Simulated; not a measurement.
# EuO: which phonons feel the volume

EuO, cubic, space group Fm3̄m (No. 225), a = 5.086 Å. Phonons computed with PBEsol+U by density-functional perturbation theory on 4 × 4 × 4 wavevectors (a plane-wave cutoff of 420 eV and 16 × 16 × 16 k-points).

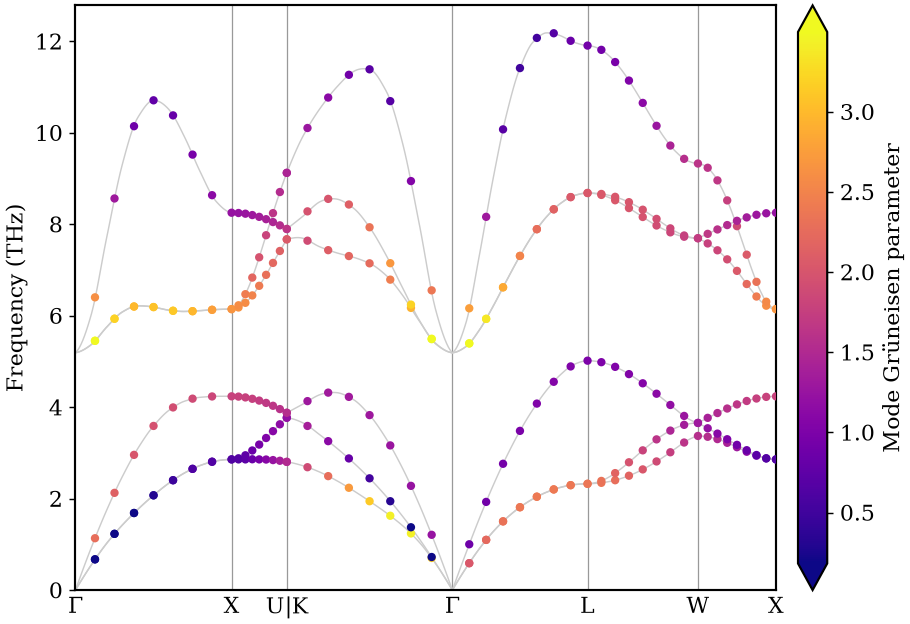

The Grüneisen parameter of a mode, −d ln ω / d ln V, tells how its frequency responds to a change of volume; here it comes from phonons at 98.5 and 101.5 % of the volume. Apart from Γ itself it runs on this path from −0.04 (between Γ and X, about 12 % of the way from Γ, 0.67 THz) to 3.90 (between Γ and L, about 12 % of the way from Γ, 5.39 THz).

The run is spin-polarised and ferromagnetic; other magnetic orders weren't compared here.

Measured cost: 13 min on 8 threads of Arm Neoverse V1, shared host (DFPT phonons, PBEsol+U, spin-polarised, EuO, 2 atoms, k-mesh 16×16×16, cutoff 420 eV, q-mesh 4×4×4).
